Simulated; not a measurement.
**Single-point calculation of Al**

System: Al (C222₁, 4 atoms in the cell).
Method: DFT LDA+D3(BJ), scalar-relativistic, plane waves, PAW, PAW set soft_1, no spin polarisation.

The structure derives from a Materials Project entry. Figures and captions count atoms from 1; the log counts them from 0 in places.

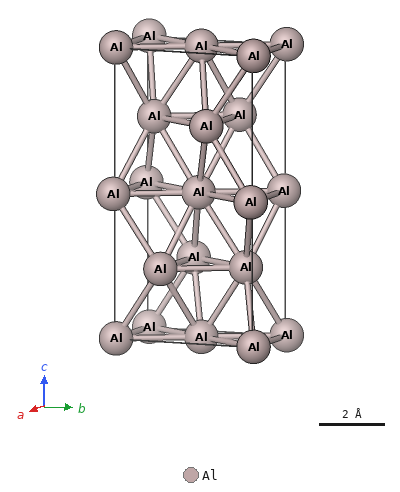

Fig. 1: The structure (ball-and-stick view of the cell 2 times as large as that of the calculation, set on its symmetry axes, seen slightly off an axis). Near neighbours in the crystal (not all of them lie inside the picture): Al has 12 Al at 2.66 to 2.80 Å.

Results in brief:

```tsv
quantity	value
outcome	converged
space group (tolerance 0.01 Å)	C222₁ (20)
electrons treated	12
free energy	−2052.7302 eV
Fermi energy	9.513 eV
gap on the k-point mesh	none (metallic)
pressure	9.52 GPa
largest force (length of the vector)	0.120 eV/Å
hardware	2 threads of Arm Neoverse N1, 98 GiB of memory available, shared host
wall time	22 s (CPU time 43 s)
peak memory	0.52 GiB
```

Remarks:

Notes on the run: the PAW datasets were made with another functional; the dispersion correction has no parameters fitted for this combination and takes those fitted for PBE.

Input:
```yaml
crystal:
  lattice:
    - [2.6639375744, 0.0, 0.0]
    - [-1.3319687872, 2.3070376135, 0.0]
    - [0.0, 0.0, 9.1065785895]
  atoms:
    - { symbol: Al, position: [-0.0423793715, 0.0, 0.0] }
    - { symbol: Al, position: [0.3333333333, 0.6666666667, 0.25] }
    - { symbol: Al, position: [0.0423793715, 0.0, 0.5] }
    - { symbol: Al, position: [0.6666666667, 0.3333333333, 0.75] }
basis:
  ecutwfc: 420
kpoints:
  mp_grid: { grid: [18, 18, 6] }
hamiltonian:
  xc: lda
  pseudopotentials: { kind: paw, paw: { folder: soft_1 } }
  dispersion: d3bj
scf:
  occupations: { method: gaussian, width: 0.15 }
output:
  forces: true
  stress: true
  eigenvalues: true
  write_density: true
  write_potential: true
  elf: true
  volumetric_format: npy
```

Command:
```bash
dft run input.yaml --threads 2 --pin off --max-ram 4096MiB --backend cpu --events-out ev --progress --plain --runs-dir out
```

Log:
```
Warning: [file] the record states the generating functional pbe (its physics header spells it `PBE`), which answers neither for hamiltonian.xc's functional nor for the lda family's — results may be inconsistent (PPs are generated against a specific XC)
Warning: the engine holds no damping parameters fitted to this dispersion correction and functional, so the run takes those fitted to pbe (hamiltonian.dispersion, under Limitations)
Engine: dft, aarch64-unknown-linux-gnu
Pseudopotentials: kind: paw
Pseudopotential: Al, paw, valence charge 3, recommended cutoff 420 eV (normal), [file]
Functional definition: SPW92
  exchange = slater_x
  correlation = pw_c
Crystal: 4 atoms, lattice volume = 55.967 Å³
Basis set: ecut = 420 eV, 1129 PW (Γ)
Bands: 10, of which v1, the nominal top of the filled ones, is band 6 counted from 1 (5 counted from 0)
Symmetry: 4 space group operations
Space group: C2221 (ITA 20), of the structure as read, at distance tolerance 3.8e-5 Å
k-points: 364 of 1944 (time reversal used)
Non-local potential: Al, projectors of the file, l = 0: 2, l = 1: 2, l = 2: 1
PAW form: soft (Blöchl's): semilocal exchange-correlation on the pseudo side does not see the compensation charge
PAW frozen core: Al, regenerated for the run's functional, and the local potential with it (the file was generated under x = pbe(κ = 0.804, μ = 0.2195149727645171), c = pbe(β = 0.06672455060314922))
PAW one-centre angular grid: Al, 110 points (default); XC on 64 Gauss nodes
Initial density: superposition of atomic densities (chi_scale 0.1, normalization cell)
Initial wavefunctions: pseudopotential atomic-orbital guess
Functional: x = slater, c = lda
SCF iter   1: F=—  HF=-2053.034260 eV  |F-HF|=—  |Δ(HF+E_count)|=         —  Δρ=2.45e-2  dr2=3.19e-1  ethr=3.10e-3  ⟨swp⟩=6.5  Hψ=29078  notcnv=0
preconditioner: auto → none  [metal: Δε(μ)=0.002 eV  Ē_g=8.111 eV  σ=0.150 eV  W_gap=0.01  n_scr=6 (ndim 8)  ℏωp=17.2 eV  f_vac=0.000  D(μ)=1.56/eV (n_scr^D=6)  sad-step TF]
SCF iter   2: F=—  HF=-2052.831941 eV  |F-HF|=—  |Δ(HF+E_count)|=   2.02e-1  Δρ=1.59e-2  dr2=1.35e-1  ethr=2.66e-3  ⟨swp⟩=1.0  Hψ=6553  notcnv=0
SCF iter   3: F=—  HF=-2052.730566 eV  |F-HF|=—  |Δ(HF+E_count)|=   1.01e-1  Δρ=5.86e-4  dr2=1.61e-4  ethr=1.13e-3  ⟨swp⟩=1.0  Hψ=3545  notcnv=0
SCF iter   4: F=—  HF=-2052.730161 eV  |F-HF|=—  |Δ(HF+E_count)|=   4.06e-4  Δρ=5.39e-5  dr2=2.69e-6  ethr=1.34e-6  ⟨swp⟩=2.1  Hψ=5705  notcnv=0
SCF iter   5: F=—  HF=-2052.730161 eV  |F-HF|=—  |Δ(HF+E_count)|=   1.16e-7  Δρ=2.64e-5  dr2=1.66e-6  ethr=2.24e-8  ⟨swp⟩=2.0  Hψ=5254  notcnv=0
SCF iter   6: F=-2052.730160 eV  HF=-2052.730160 eV  |F-HF|=2.09e-11  |Δ(HF+E_count)|=   4.64e-7  Δρ=4.37e-6  dr2=4.52e-9  ethr=8.33e-10  ⟨swp⟩=6.5  Hψ=22949  notcnv=0
SCF 1 converged in 6 iterations: F = -2052.730160 eV  dr2 = 4.52e-9
  greatest PAW one-centre occupation: 0.468 electrons in one spin orbital (limit 2), on the Al atom at site 0 (counted from 0), in its partial waves of l = 0
```

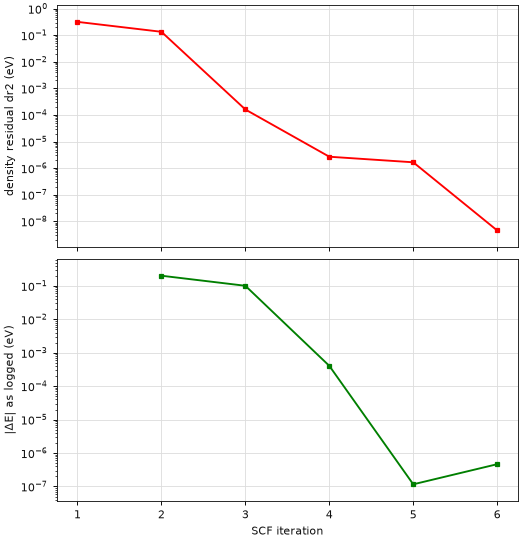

Fig. 2: Convergence of the self-consistent field: density residual dr2 and size of the energy change against the SCF iteration. The residual falls at every step.

```
SCF converged after 6 iterations
Free energy (F): -2052.730160 eV
Harris-Foulkes:  -2052.730160 eV  (|F-HF|=2.09e-11)
Internal energy: -2052.712357 eV  (E = F + TS)
E sigma→0 (E₀):  -2052.721258 eV
Entropy (-TS):   -0.017803 eV (-4.451 meV/atom)
Fermi energy:    9.512615 eV
--- Per-component energies (eV) ---
  E_band       = 55.920160
  E_kinetic    = 100.824772
  E_local      = 49.545419  (includes V_loc(G=0)·N_el)
  E_nonlocal   = 44.798824
  E_hartree    = 0.558111
  E_xc         = -154.404960
  E_vxc        = -123.950225  (∫ρ·V_xc dr)
  E_paw        = -1782.109432  (= ΣΔE_a)
  E_vpaw       = -16.414805  (= ΣTr[D̂ρ^β])
  E_aug_tail   = -0.000013  (compensation charges beyond the density's cutoff)
  E_ewald      = -310.550056
  E_disp       = -1.597887  (pairwise vdW)
  E_core_change = 0.222866  (= ΣΔE_core)
  E_smearing   = -0.017803  (= −TS)
  E_closure    = -0.000000  (closes the sum)
  Σ components = -2052.730160   (vs F -2052.730160, Δ=0.00e0)
--- Forces (eV/Å), atoms counted from 1 ---
  atom   1  Al     0.12032797     0.00000000     0.00000000
  atom   2  Al     0.00000000    -0.02326736     0.00000000
  atom   3  Al    -0.12032797     0.00000000     0.00000000
  atom   4  Al     0.00000000     0.02326736     0.00000000
  max |Σ_I F_I| component: 1.39e-17 eV/Å
--- Stress (GPa, compression-positive) ---
       11.431777       0.000000       0.000000
        0.000000      11.418194       0.000000
        0.000000       0.000000       5.717215
  P = ⅓ Tr σ = 9.5224 GPa (95.224 kbar)
--- Band table (eV; the first three rows and the last of 364) ---
  k-point 0: bands = ["-2.7366", "-0.9737", "-0.9697", "4.0575", "4.3161", "12.3866", "12.3953", "21.7085", "21.9912", "22.0158"]
  k-point 1: bands = ["-2.6872", "-1.5082", "-0.3405", "3.0972", "5.3615", "10.8331", "14.0156", "20.7851", "22.0195", "22.0447"]
  k-point 2: bands = ["-2.5392", "-1.9490", "0.3839", "2.1055", "6.6081", "9.3476", "15.6985", "19.1562", "22.0984", "22.1210"]
  k-point 363: bands = ["2.7835", "2.7835", "6.0464", "6.0464", "8.5818", "8.5818", "9.8553", "9.8553", "11.8121", "11.8121"]
```

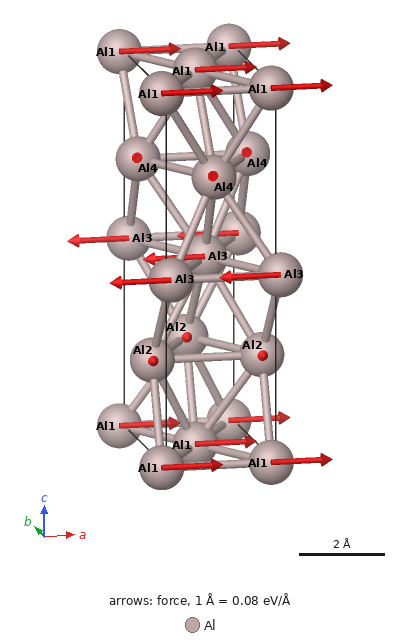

Fig. 3: Forces on the atoms as red arrows (ball-and-stick view of the cell 2 times as large as that of the calculation, set on its symmetry axes, seen slightly off an axis; atoms are numbered from 1 in the order of the input). The largest act on Al1, Al3 (0.12 eV/Å). The geometry is not a stationary point of this energy.

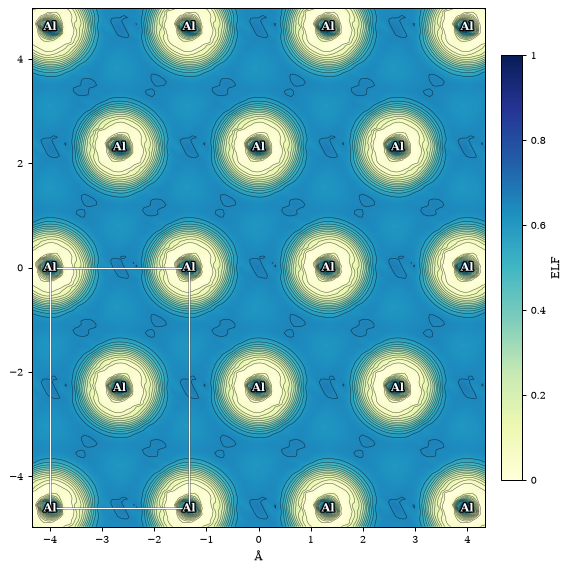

Fig. 4: ELF on the (001) plane of the conventional cell. The section cuts through Al sites. Al–Al (2.66 Å): the ELF peaks at about 0.70 between the atoms. In a PAW calculation such maps are meaningful between the atoms, not at the nuclei.

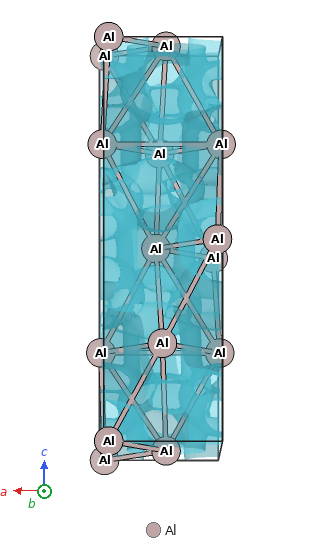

Fig. 5: Isosurface of the electron localisation function at 0.55 (cyan), seen at an oblique angle. Only the valence region is drawn (cores and ρ < 0.01 e/Å³ removed). Sticks mark near contacts. The outline is the cell set on symmetry axes. The ELF exceeds this value in one network that runs through the whole crystal, counted in one cell of 8 atoms. Profiles from the grid: Al–Al (2.66 Å): the ELF peaks at about 0.65 between the atoms. Al–Al (2.75 Å): the ELF peaks at about 0.60 between the atoms.
